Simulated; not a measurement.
# Vibrational spectrum of crystalline SrO

SrO, cubic, space group Fm3̄m (No. 225), with a = 5.065 Å. Frequencies computed with LDA by density-functional perturbation theory on 4 × 4 × 4 wavevectors (a plane-wave cutoff of 420 eV and 8 × 8 × 8 k-points).

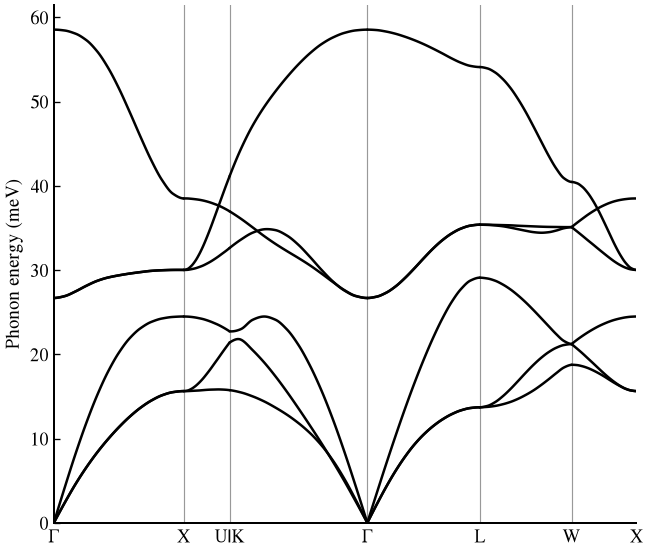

The slopes of the acoustic branches next to Γ give speeds of sound towards X of 3.5 km/s for the two transverse waves and 6.1 km/s for the longitudinal one. Along Γ–X, for example, the two lowest branches coincide: they are the transverse acoustic pair, which reaches 15.6 meV at X. The zero-point energy comes to 42.1 meV per atom. The LO–TO splitting is included. It puts the highest mode at Γ, approached from X, at 58.5 meV; without it all modes there would lie at 26.7 meV or below.

| point | frequencies (meV) |
| --- | --- |
| Γ | 0.0 (3×), 26.7 (2×), 58.5 |
| X | 15.6 (2×), 24.5, 30.0 (2×), 38.5 |
| U, K | 15.7, 21.4, 22.7, 32.6, 37.0, 41.1 |
| L | 13.7 (2×), 29.1, 35.4 (2×), 54.1 |
| W | 18.8, 21.2 (2×), 35.1 (2×), 40.5 |

Run time: 62 s on 2 threads of AMD EPYC 9R14 (Zen 4), shared host (DFPT phonons, LDA, SrO, 2 atoms, k-mesh 8×8×8, cutoff 420 eV, q-mesh 4×4×4).
